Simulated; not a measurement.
Single-point calculation, with input and output: Rb2MgF4

- system: Rb2MgF4 (7 atoms in the cell)
- method: DFT PBE, scalar-relativistic, plane waves, PAW, no spin polarisation

The structure derives from a Materials Project entry. Figures and captions count atoms from 1; the log counts them from 0 in places.

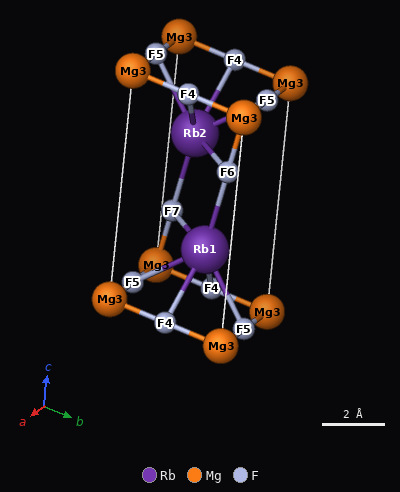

Figure 1. The structure as given in the input (ball-and-stick view of the cell of the calculation, seen at an oblique angle; atoms are numbered from 1 in the order of the input).

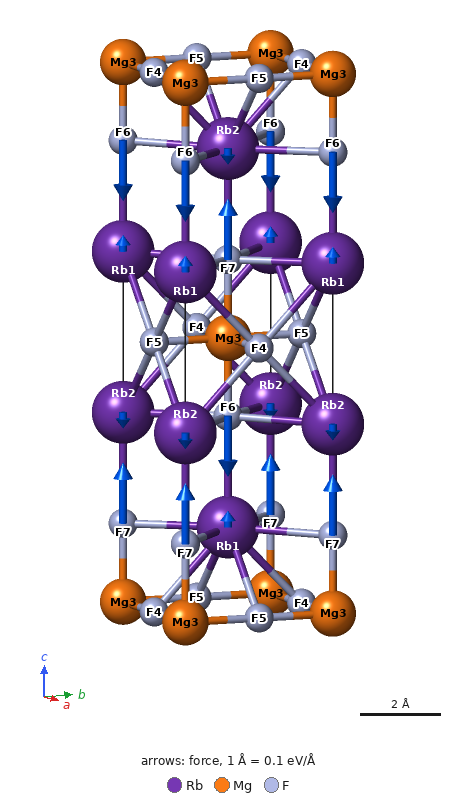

Figure 2. Forces on the atoms as blue arrows (ball-and-stick view of the cell 2 times as large as that of the calculation, set on its symmetry axes, seen slightly off an axis; atoms are numbered from 1 in the order of the input). The largest act on F6, F7 (0.16 eV/Å). The geometry is not a stationary point of this energy.

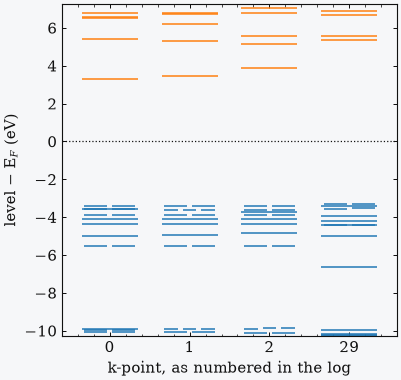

Figure 3. Kohn–Sham levels near the Fermi level (dotted) at the few k-points that the log prints; levels within 0.02 eV of each other stand side by side. Among these points the highest filled and lowest empty levels are 6.57 eV apart, which is the gap on the mesh.

The input that produced these results follows, with the program's output.

The input:
```yaml
crystal:
  lattice:
    - [0.0, -4.0447250178, 0.0]
    - [4.0447250178, 0.0, 0.0]
    - [-2.0223625089, 2.0223625089, 6.8858340777]
  atoms:
    - { symbol: Rb, position: [0.6491713, 0.6491713, 0.2983426] }
    - { symbol: Rb, position: [0.3508287, 0.3508287, 0.7016574] }
    - { symbol: Mg, position: [0.0, 0.0, 0.0] }
    - { symbol: F, position: [0.0, 0.5, 0.0] }
    - { symbol: F, position: [0.5, 0.0, 0.0] }
    - { symbol: F, position: [0.85498308, 0.85498308, 0.70996616] }
    - { symbol: F, position: [0.14501692, 0.14501692, 0.29003384] }
basis:
  ecutwfc: 420
  fft_grid_basis: typed
kpoints:
  mp_grid: { grid: [6, 6, 6] }
hamiltonian:
  xc: pbe
  pseudopotentials: { kind: paw }
scf:
  occupations: { method: gaussian, width: 0.05 }
  n_extra_bands: 7
output:
  forces: true
  stress: false
  eigenvalues: true
  bader: false
  write_density: false
  volumetric_format: npy
  band_densities:
    - { e_range: [-3.88, -3.27] }
    - { e_range: [3.27, 3.88] }
    - { e_range: [-6.63, -5.5] }
    - { e_range: [-5.5, -4.39] }
    - { e_range: [-6.64, -3.25] }
    - { e_range: [-10.59, -9.79] }
    - { e_range: [-22.42, -22.27] }
  dos:
    e_range: [-30, 8]
    de: 0.02
    method: { smearing: { sigma: 0.03, scheme: gaussian } }
    projected: { site_lists: { F: [F], Mg: [Mg], Rb: [Rb] } }
checkpoint:
  read: start.run
  write: ck
  compress: false
  write_wavefunctions: false
  write_every: 100000
```

Run as:
```bash
dft run input.yaml --threads 2 --pin off --max-ram 4096MiB --backend cpu --events-out ev --progress --plain --runs-dir out
```

Log:
```
scf.n_extra_bands = 7 over 28 filled bands (N_el = 56.0): the run solves 35 bands
Engine: dft, aarch64-unknown-linux-gnu
Pseudopotentials: kind: paw
Pseudopotential: Rb, paw, valence charge 9, recommended cutoff 420 eV (normal), Rb.paw
Pseudopotential: Mg, paw, valence charge 10, recommended cutoff 420 eV (normal), Mg.paw
Pseudopotential: F, paw, valence charge 7, recommended cutoff 420 eV (normal), F.paw
Functional definition: PBE
  parameter kappa = 0.804
  parameter beta = 0.06672455060314922
  exchange = pbe_x(kappa = kappa, mu = beta*pi^2/3)
  correlation = pbe_c(beta = beta)
Crystal: 7 atoms, lattice volume = 112.651 Å³
Basis set: ecut = 420 eV, 2219 PW (Γ), exchange–correlation on 60×60×100 points (8 copies of the dense FFT grid, shifted against one another)
Bands: 35, of which v1, the nominal top of the filled ones, is band 28 counted from 1 (27 counted from 0)
Symmetry: 16 space group operations
Space group: I4/mmm (ITA 139), of the structure as read, at distance tolerance 4.8e-5 Å
k-points: 30 of 216
Non-local potential: Rb, projectors of the file, l = 0: 3, l = 1: 2, l = 2: 2
Non-local potential: Mg, projectors of the file, l = 0: 3, l = 1: 2, l = 2: 1
Non-local potential: F, projectors of the file, l = 0: 2, l = 1: 2, l = 2: 1
PAW form: soft (Blöchl's): semilocal exchange-correlation on the pseudo side does not see the compensation charge
PAW one-centre angular grid: Rb, 110 points (default); XC on 64 Gauss nodes
PAW one-centre angular grid: Mg, 110 points (default); XC on 64 Gauss nodes
PAW one-centre angular grid: F, 110 points (default); XC on 64 Gauss nodes
Initial density: read from a saved state, or passed on in memory by an earlier SCF of this step, an earlier step, the calling program or the single point that the run made first
Stability of the state it starts from, as read at its close in the unpolarized treatment: not read negative (Ritz values of 1 − χ₀K, real part plus size of imaginary part, from 0.95 to 1.5, by its mixing steps under the symmetry group of the SCF that read it)
Initial wavefunctions: pseudopotential atomic-orbital guess
Functional: x = pbe(κ = 0.804, μ = 0.2195149727645171), c = pbe(β = 0.06672455060314922)
iter 1 solved again at ethr=1.98e-7 eV; its pass at ethr=3.10e-3 eV (dr2=1.11e-4 eV) is discarded
SCF iter   1: F=—  HF=-11702.409270 eV  |F-HF|=—  |Δ(HF+E_count)|=         —  Δρ=2.44e-6  dr2=7.63e-9  ethr=1.98e-7  ⟨swp⟩=3.3  Hψ=8110  notcnv=0
eigensolver tolerance schedule: the retry pair's looser diagonalisation over-reported the residual by 14532.26 of it (diagonalisation noise at 12.89 of the residual, at the tolerance the schedule requests for it); recorded, not acted on — ethr = c·dr2/N_el stays at c = 1.0e-1
preconditioner: auto → Resta (q_TF=auto, 2.428 Å⁻¹)  ε∞=2.9  [insulator: Δε(μ)=6.563 eV  Ē_g=17.626 eV  σ=0.050 eV  W_gap=1.00  n_scr=32 (ndim 8)  ℏωp=24.2 eV  f_vac=0.089  D(μ)=0.00/eV (n_scr^D=0)  ε∞_Penn≈2.9]
SCF iter   2: F=—  HF=-11702.409273 eV  |F-HF|=—  |Δ(HF+E_count)|=   2.45e-6  Δρ=1.62e-6  dr2=3.74e-9  ethr=1.36e-11  ⟨swp⟩=8.1  Hψ=5340  notcnv=0
SCF iter   3: F=-11702.409273 eV  HF=-11702.409273 eV  |F-HF|=4.55e-11  |Δ(HF+E_count)|=   4.40e-9  Δρ=8.28e-7  dr2=5.25e-10  ethr=6.69e-12  ⟨swp⟩=2.0  Hψ=3158  notcnv=0
SCF 1 converged in 3 iterations: F = -11702.409273 eV  dr2 = 5.25e-10
  greatest PAW one-centre occupation: 1.000 electrons in one spin orbital (limit 2), on the Mg atom at site 2 (counted from 0), in its partial waves of l = 0
SCF converged after 3 iterations
Free energy (F): -11702.409273 eV
Harris-Foulkes:  -11702.409273 eV  (|F-HF|=4.55e-11)
Internal energy: -11702.409273 eV  (E = F + TS)
E sigma→0 (E₀):  -11702.409273 eV
Fermi energy:    6.004750 eV
--- Per-component energies (eV) ---
  E_band       = -565.027917
  E_kinetic    = 1297.008109
  E_local      = -5560.287472  (includes V_loc(G=0)·N_el)
  E_nonlocal   = 735.258994
  E_hartree    = 2028.645346
  E_xc         = -615.386588
  E_vxc        = -728.202814  (∫ρ·V_xc dr)
  E_paw        = -6330.668078  (= ΣΔE_a)
  E_vpaw       = -366.103141  (= ΣTr[D̂ρ^β])
  E_aug_tail   = 0.008378  (compensation charges beyond the density's cutoff)
  E_ewald      = -3256.987962
  E_smearing   = -0.000000  (= −TS)
  E_closure    = 0.000000  (closes the sum)
  Σ components = -11702.409273   (vs F -11702.409273, Δ=0.00e0)
--- Forces (eV/Å), atoms counted from 1 ---
  atom   1  Rb     0.00000000     0.00000000     0.04168404
  atom   2  Rb     0.00000000     0.00000000    -0.04168404
  atom   3  Mg    -0.00000000     0.00000000     0.00000000
  atom   4  F      0.00000000     0.00000000     0.00000000
  atom   5  F      0.00000000     0.00000000     0.00000000
  atom   6  F      0.00000000     0.00000000    -0.15607668
  atom   7  F      0.00000000     0.00000000     0.15607668
  max |Σ_I F_I| component: 2.27e-29 eV/Å
--- Band table (eV; the first three rows and the last of 30) ---
  k-point 0: bands = ["-68.0995", "-34.8696", "-34.8696", "-34.8476", "-20.0170", "-19.8880", "-17.1810", "-16.7509", "-16.3336", "-16.2921", "-4.3274", "-4.0376", "-4.0376", "-3.9323", "-3.9323", "-3.8990", "0.4997", "0.4997", "0.9873", "1.6620", "1.8966", "2.1251", "2.1251", "2.4119", "2.4119", "2.4613", "2.5715", "2.5715", "9.2862", "11.4382", "12.5224", "12.5761", "12.7957", "13.6967", "13.6967"]
  k-point 1: bands = ["-68.0995", "-34.8696", "-34.8696", "-34.8476", "-20.0095", "-19.8957", "-17.1842", "-16.7509", "-16.3292", "-16.2925", "-4.3371", "-4.0607", "-4.0607", "-3.9078", "-3.9078", "-3.8943", "0.5017", "0.5017", "1.0382", "1.6600", "1.8974", "2.1185", "2.1185", "2.3929", "2.4005", "2.4005", "2.5828", "2.5828", "9.4536", "11.3185", "12.1853", "12.7505", "12.8054", "13.7572", "13.7572"]
  k-point 2: bands = ["-68.0995", "-34.8696", "-34.8696", "-34.8476", "-19.9900", "-19.9156", "-17.1905", "-16.7509", "-16.3195", "-16.2941", "-4.3555", "-4.0924", "-4.0924", "-3.8858", "-3.8733", "-3.8733", "0.5059", "0.5059", "1.1734", "1.6236", "1.8993", "2.1058", "2.1058", "2.2593", "2.3802", "2.3802", "2.6027", "2.6027", "9.8790", "11.1388", "11.5802", "12.7669", "13.0461", "13.8898", "13.8898"]
  k-point 29: bands = ["-68.0994", "-34.8752", "-34.8752", "-34.8473", "-19.8655", "-19.8538", "-16.9126", "-16.9126", "-16.3855", "-16.3463", "-4.5347", "-4.4837", "-4.2686", "-4.2427", "-4.1864", "-3.9540", "-0.6035", "1.0118", "1.5974", "1.6014", "1.6178", "1.8172", "2.0726", "2.4491", "2.4686", "2.6153", "2.6958", "2.7134", "11.3715", "11.5996", "12.6705", "12.9038", "14.1360", "14.7425", "15.0443"]
--- Band densities, each state counted as filled ---
  window                                       electrons  max residual (eV)  cut levels
  e_range: [-3.88, -3.27]                       9.555556             1.2e-6           0
  e_range: [3.27, 3.88]                         0.120370             9.3e-5           0
  e_range: [-6.63, -5.5]                        2.000000             1.6e-6           0
  e_range: [-5.5, -4.39]                        6.620370             1.3e-6           0
  e_range: [-6.64, -3.25]                      24.000000             1.6e-6           0
  e_range: [-10.59, -9.79]                     12.000000             1.0e-6           0
  e_range: [-22.42, -22.27]                     4.000000             1.8e-6           0
```

Results in brief:

```tsv
quantity	value
outcome	converged
space group (tolerance 0.01 Å)	I4/mmm (139)
electrons treated	56
free energy	−11702.4093 eV
Fermi energy	6.005 eV
gap on the k-point mesh	6.56 eV
largest force (length of the vector)	0.156 eV/Å
hardware	2 threads of Arm Neoverse N1, 98 GiB of memory available, shared host
wall time	7.2 s (CPU time 13 s)
peak memory	0.4 GiB
```
